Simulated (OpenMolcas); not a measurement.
# Nb³⁺ among point charges: CASSCF and CASPT2 levels and susceptibility

How does a field of 6 point charges split the states of Nb³⁺, and what χT follows?

The numbers are computed with OpenMolcas 26.06 (state-averaged CASSCF and CASPT2, spin-orbit coupling by RASSI with atomic mean-field integrals), except any that are marked as measured or tabulated.

### 1 Starting point

| Quantity | Value |
| --- | --- |
| Species | Nb³⁺ (niobium, Z = 41, 38 electrons) |
| Basis | ANO-RCC-VTZP [7s6p4d2f1g], 68 functions |
| Scalar Hamiltonian | DKH2, point nucleus |
| Inactive shells | 1s 2s 2p 3s 3p 3d 4s 4p |
| Active space | 2 electrons in 5 orbitals (4d) |
| Some configurations of this space | 4d² |
| Orbitals | optimised for each spin and parity, averaged over all roots |

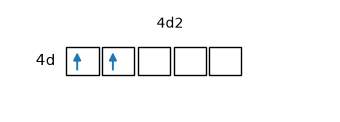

The shells outside the core, filled by Hund's rule for the drawing.

The ion sits among 6 point charges of -1 e arranged as a trigonal prism (D3h), 2.16 Å from the ion, with a polar angle of 58.4° against the regular 49.1°.

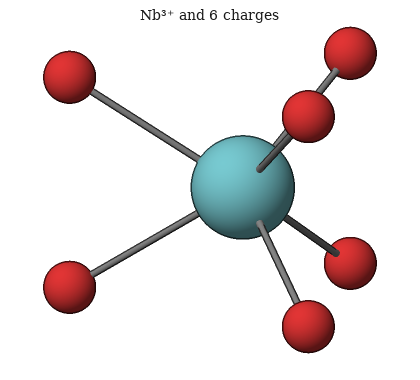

The ion and the point charges (red).

The work runs as a chain of OpenMolcas steps in one folder; each step below is one input file. Labels, J, g values, rates, χT and fits are worked out afterwards by a script from the matrices that RASSI stores.

### 2 GATEWAY and SEWARD: basis and integrals

The input, a.inp:

```
&GATEWAY
Coord
1

Nb 0.0 0.0 0.0
Basis=ANO-RCC-VTZP
Group=NoSym
NoMove
AngMom=0.0 0.0 0.0
AMFI
XField
6 Angstrom 0
1.840303 0.000000 1.130878 -1.000000
-0.920151 1.593749 1.130878 -1.000000
-0.920151 -1.593749 1.130878 -1.000000
1.840303 0.000000 -1.130878 -1.000000
-0.920151 1.593749 -1.130878 -1.000000
-0.920151 -1.593749 -1.130878 -1.000000
&SEWARD
```

The program printed:

```text
Basis set label: NB.ANO-RCC...7S6P4D2F1G.

      Electronic valence basis set:
      ------------------
      Associated Effective Charge  41.000000 au
      Associated Actual Charge     41.000000 au
      Nuclear Model: Point charge

      Shell  nPrim  nBasis  Cartesian Spherical Contaminant
         s      21       7        X
         p      18       6        X
         d      13       4                 X
         f       6       2                 X
         g       4       1                 X
                  Relativistic Douglas-Kroll-Hess integrals:
                    - DKH order of Hamiltonian: 2
                    - DKH order of Properties : 0
                  Atomic mean-field integrals
```

### 3 Reference wave functions, triplets, 10 roots

The input, a.inp:

```
&RASSCF
FileOrb=start.orb
Symmetry=1
Spin=3
nActEl=2 0 0
Inactive=18
Ras2=5
CIRoot=10 10 1
SDav=10
CIMx=300
Iter=120 100
PrWF=0.3
OrbListing=Nothing
MaxOrb=0
>>> COPY $Project.JobIph JOB001
```

start.orb holds the contracted functions of the basis, ordered by shell, or the orbitals of the step before.

The program printed, shortened:

```text
[...]
      Number of active orbitals                  5
[...]
      Spin quantum number                      1.0
[...]
      Active orbitals                            5
[...]
      Number of CSFs                            10
      Number of root(s) required                10
[...]
      Convergence after 11 iterations
[...]
      Natural orbitals and occupation numbers for root  1
      sym 1:   1.000000   0.000000   1.000000   0.000000  -0.000000
      Natural orbitals and occupation numbers for root  2
      sym 1:   0.000000   0.000000   1.000000   0.000000   1.000000
      Natural orbitals and occupation numbers for root  3
      sym 1:   0.194274   0.194274   0.805726   0.000000   0.805726
::    RASSCF root number  1 Total energy:  -3819.63582520
::    RASSCF root number  2 Total energy:  -3819.63582520
::    RASSCF root number  3 Total energy:  -3819.62601798
[...]
::    RASSCF root number  7 Total energy:  -3819.61474600
::    RASSCF root number  8 Total energy:  -3819.57462325
::    RASSCF root number  9 Total energy:  -3819.57462322
::    RASSCF root number 10 Total energy:  -3819.56360162
```

### 4 CASSCF: singlets, 15 roots

The input, a.inp:

```
&RASSCF
FileOrb=start.orb
Symmetry=1
Spin=1
nActEl=2 0 0
Inactive=18
Ras2=5
CIRoot=15 15 1
SDav=15
CIMx=300
Iter=120 100
PrWF=0.3
OrbListing=Nothing
MaxOrb=0
>>> COPY $Project.JobIph JOB002
```

The program printed, shortened:

```text
[...]
      Number of active orbitals                  5
[...]
      Spin quantum number                      0.0
[...]
      Active orbitals                            5
[...]
      Number of CSFs                            15
      Number of root(s) required                15
[...]
      Convergence after  9 iterations
[...]
      Natural orbitals and occupation numbers for root  1
      sym 1:   0.179872   0.000666   1.638923   0.000666   0.179872
      Natural orbitals and occupation numbers for root  2
      sym 1:   0.867345   0.132634   0.867388   0.132634   0.000000
      Natural orbitals and occupation numbers for root  3
      sym 1:   0.000227   0.132633   0.853236   0.132634   0.881270
::    RASSCF root number  1 Total energy:  -3819.59264234
::    RASSCF root number  2 Total energy:  -3819.58914700
::    RASSCF root number  3 Total energy:  -3819.58914700
[...]
::    RASSCF root number 12 Total energy:  -3819.54642093
::    RASSCF root number 13 Total energy:  -3819.54612089
::    RASSCF root number 14 Total energy:  -3819.54612089
::    RASSCF root number 15 Total energy:  -3819.45193126
```

### 5 State interaction with spin-orbit coupling

The input, a.inp:

```
&RASSI
NrOfJobIphs=2 10 15
1 2 3 4 5 6 7 8 9 10
1 2 3 4 5 6 7 8 9 10 11 12 13 14 15
IphNames
JOB001
JOB002
EJob
SpinOrbit
DIPRint=1.0
SOCoupling=1000.0
Subsets=2
Property=9
'ANGMOM' 1 'ANGMOM' 2 'ANGMOM' 3 'MLTPL  1' 1 'MLTPL  1' 2 'MLTPL  1' 3
'AMFI' 1 'AMFI' 2 'AMFI' 3
SOProperty=3
'ANGMOM' 1 'ANGMOM' 2 'ANGMOM' 3
```

The program printed:

```text
SPIN-FREE ENERGIES:
  (Shifted by EMIN (a.u.) =      -3819.6358252007)

 SF State       Relative EMIN(au)   Rel lowest level(eV)    D:o, cm**(-1)      L_eff

     1             0.0000000000        0.0000000000              0.0000         3.0
     2             0.0000000035        0.0000000942              0.0008         3.0
     3             0.0098072174        0.2668679807           2152.4354         2.9
     4             0.0098072256        0.2668682037           2152.4372         2.9
     5             0.0203417958        0.5535284614           4464.5081         3.0
     6             0.0206885897        0.5629652048           4540.6206         3.0
     7             0.0210791989        0.5735942240           4626.3494         3.0
    11             0.0431828573        1.1750654101           9477.5417         2.8
    12             0.0466781962        1.2701784248          10244.6799         2.3
    13             0.0466781995        1.2701785169          10244.6806         2.3
    14             0.0592777071        1.6130285839          13009.9529         2.6
    15             0.0592777098        1.6130286566          13009.9535         2.6
     8             0.0612019514        1.6653899399          13432.2757         1.1
     9             0.0612019837        1.6653908173          13432.2828         1.1
    10             0.0722235799        1.9653037284          15851.2436         1.0
    16             0.0739693562        2.0128087224          16234.3972         3.6
    17             0.0739693812        2.0128094014          16234.4027         3.6
    18             0.0773249725        2.1041196933          16970.8698         3.4
    19             0.0834791278        2.2715827908          18321.5508         3.8
    20             0.0834791278        2.2715827908          18321.5508         3.8
    21             0.0880079189        2.3948174750          19315.5056         4.0
    22             0.0894042713        2.4328141594          19621.9695         4.0
    23             0.0897043085        2.4409785857          19687.8200         3.9
    24             0.0897043090        2.4409786015          19687.8202         3.9
    25             0.1838939444        5.0040091498          40360.0557         0.2
     Dipole printing threshold changed to   1.00000000E+00

++ Dipole transition strengths (spin-free states):
   -----------------------------------------------
     for osc. strength at least  1.00000000E+00

  ( Max oscillator strength is only    8.2322462210470353E-005 )
--
Eigenvalues of complex Hamiltonian:
   -----------------------------------
  (Shifted by EMIN (a.u.) =      -3819.6358252007)

 SO State       Relative EMIN(au)   Rel lowest level(eV)    D:o, cm**(-1)     J-value

     1            -0.0037820568        0.0000000000              0.0000         2.2
     2            -0.0037820567        0.0000000029              0.0000         2.2
     3            -0.0013510747        0.0661503941            533.5389         2.2
     4            -0.0013510713        0.0661504844            533.5396         2.2
     5             0.0024297362        0.1690314989           1363.3310         2.4
     6             0.0024354240        0.1691862707           1364.5793         2.4
     7             0.0061214165        0.2694872374           2173.5612         2.3
     8             0.0083859454        0.3311082089           2670.5678         2.9
     9             0.0094271286        0.3594402464           2899.0811         3.0
    10             0.0094271365        0.3594404613           2899.0828         3.0
    11             0.0118847540        0.4263156402           3438.4675         3.1
    12             0.0118847543        0.4263156482           3438.4676         3.1
    13             0.0166414639        0.5557523093           4482.4447         1.9
    14             0.0166414642        0.5557523177           4482.4447         1.9
    15             0.0209813336        0.6738461819           5434.9360         2.0
    16             0.0212272277        0.6805373005           5488.9035         3.5
    17             0.0212272281        0.6805373121           5488.9036         3.5
    18             0.0213643184        0.6842677273           5518.9914         2.0
    19             0.0218669808        0.6979458692           5629.3131         3.7
    20             0.0250425682        0.7843580047           6326.2739         1.6
    21             0.0250425682        0.7843580051           6326.2740         1.6
    22             0.0433736251        1.2831714754          10349.4759         2.8
    23             0.0463180777        1.3632941098          10995.7085         1.4
    24             0.0463180807        1.3632941917          10995.7092         1.4
    25             0.0574440025        1.6660459481          13437.5668         2.1
    26             0.0574440152        1.6660462945          13437.5696         2.1
    27             0.0593070609        1.7167423499          13846.4609         0.9
    28             0.0598034378        1.7302494524          13955.4030         1.1
    29             0.0623279062        1.7989437373          14509.4598         1.8
    30             0.0623279215        1.7989441536          14509.4631         1.8
    31             0.0634279182        1.8288765902          14750.8845         1.2
    32             0.0634279185        1.8288765982          14750.8846         1.2
    33             0.0717023903        2.0540364450          16566.9212         2.1
    34             0.0717699109        2.0558737759          16581.7403         2.4
    35             0.0717699246        2.0558741472          16581.7433         2.4
    36             0.0755876887        2.1597608001          17419.6456         2.8
    37             0.0755876984        2.1597610665          17419.6478         2.8
    38             0.0785031642        2.2390949319          18059.5186         3.1
    39             0.0836638902        2.3795254391          19192.1670         3.3
    40             0.0836638902        2.3795254399          19192.1670         3.3
    41             0.0881071832        2.5004336003          20167.3571         2.8
Weights of the five most important spin-orbit-free states for each spin-orbit state.

 SO State  Total energy (au)           Spin-free states, spin, and weights
 -------------------------------------------------------------------------------------------------------
    1        -0.003782       1 1.0  0.4690    2 1.0  0.4690    4 1.0  0.0573   14 0.0  0.0027    5 1.0  0.0015
    2        -0.003782       1 1.0  0.4690    2 1.0  0.4690    3 1.0  0.0573   15 0.0  0.0027    5 1.0  0.0015
    3        -0.001351       1 1.0  0.9157    4 1.0  0.0297    3 1.0  0.0297    6 1.0  0.0104    7 1.0  0.0101
    4        -0.001351       2 1.0  0.9157    3 1.0  0.0297    4 1.0  0.0297    6 1.0  0.0104    7 1.0  0.0101
    5         0.002430       2 1.0  0.4910    1 1.0  0.4910    6 1.0  0.0173   22 0.0  0.0007    4 1.0  0.0000
    6         0.002435       2 1.0  0.4913    1 1.0  0.4913    7 1.0  0.0166   21 0.0  0.0007    3 1.0  0.0000
    7         0.006121       3 1.0  0.4375    4 1.0  0.4375    5 1.0  0.1113   11 0.0  0.0130   18 0.0  0.0007
    8         0.008386       3 1.0  0.5000    4 1.0  0.5000    9 1.0  0.0000    8 1.0  0.0000    2 1.0  0.0000
    9         0.009427       3 1.0  0.8550    5 1.0  0.0852    2 1.0  0.0292    1 1.0  0.0292   17 0.0  0.0012
   10         0.009427       4 1.0  0.8550    5 1.0  0.0852    1 1.0  0.0292    2 1.0  0.0292   16 0.0  0.0012
   11         0.011885       4 1.0  0.4673    3 1.0  0.4673    2 1.0  0.0530    6 1.0  0.0058    7 1.0  0.0054
   12         0.011885       4 1.0  0.4673    3 1.0  0.4673    1 1.0  0.0530    6 1.0  0.0058    7 1.0  0.0054
```

These steps took 10 s in all on 1 thread, shared host.

Spin-free states, with their symmetry labels:

```csv
state,degeneracy,E (cm-1),free-ion L (%)
3E,2,0,F (100)
3E,2,2152,F (96)
3A2,1,4465,F (100)
3A1,1,4541,F (100)
3A2,1,4626,F (100)
1A1,1,9478,D (63)
1E,2,10245,D (89)
1E,2,13010,D (74)
3E,2,13432,P (96)
3A2,1,15851,P (100)
1E,2,16234,G (74)
1A1,1,16971,G (63)
1E,2,18322,G (89)
1A1,1,19316,G (100)
1A2,1,19622,G (100)
1E,2,19688,G (100)
1A1,1,40360,S (98)
```

With spin-orbit coupling:

```
E (cm-1)  Degeneracy  Label  2S+1               g
     0.0           2      E     3  0.00 0.00 0.07
   533.5           2      E     3  0.00 0.00 4.03
    1363           1     A2     3                
    1365           1     A1     3                
    2174           1     A1     3                
    2671           1     A2     3                
    2899           2      E     3  0.00 0.00 2.03
    3438           2      E     3  0.00 0.00 5.83
    4482           2      E     3  0.00 0.00 2.02
    5435           1     A2     3                
    5489           2      E     3  0.00 0.00 3.82
    5519           1     A1     3                
    5629           1     A1     3                
    6326           2      E     3  0.00 0.00 9.93
   10349           1     A1     1                
   10996           2      E     1  0.00 0.00 4.02
   13438           2      E     1  0.00 0.00 1.99
   13846           1     A1     3                
   13955           1     A2     3                
   14509           2      E     3  0.00 0.00 2.08
   14751           2      E     3  0.00 0.00 5.87
   16567           1     A1     3                
   16582           2      E     3  0.00 0.00 3.30
   17420           2      E     1  0.00 0.00 2.54
```

Labels of spin-orbit levels are those of the rotation subgroup (D3 for D3h). Principal g values are given for doublets only; a zero marks a field direction without first-order Zeeman splitting.

Powder χT (cm³ K/mol): 0.00 at 2 K, 0.00 at 5 K, 0.01 at 10 K, 0.02 at 20 K, 0.04 at 50 K, 0.08 at 100 K, 0.13 at 150 K, 0.17 at 200 K, 0.22 at 250 K, 0.27 at 300 K.

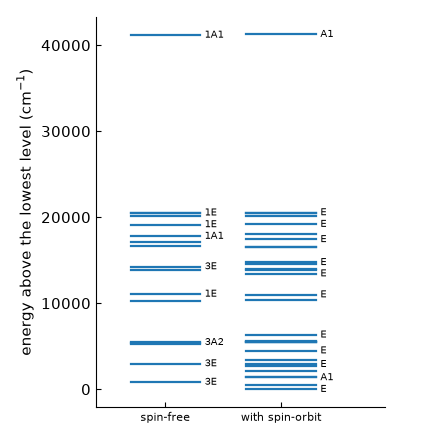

The states in the field without (left) and with (right) spin-orbit coupling.

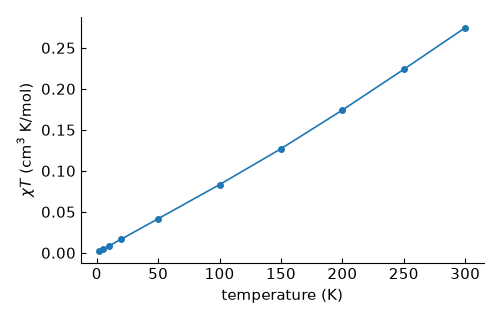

χT against temperature.

Orbitals of the lowest block (energies include the constant potential of the surroundings):

```csv
shell,space,energy (hartree),mean occupation,⟨r²⟩ (bohr²)
1s,inactive,-700.9373,2.000,0.00172
2s,inactive,-100.5179,2.000,0.0292
2p,inactive,-89.5336,6.000,0.0231
3s,inactive,-17.6992,2.000,0.222
3p,inactive,-13.9983,6.000,0.228
3d,inactive,-7.9296,10.000,0.224
4s,inactive,-2.3394,2.000,1.51
4p,inactive,-1.2422,6.000,1.86
4d,RAS2,,2.000,3.65
```

(Continued in part 2 of 2.)
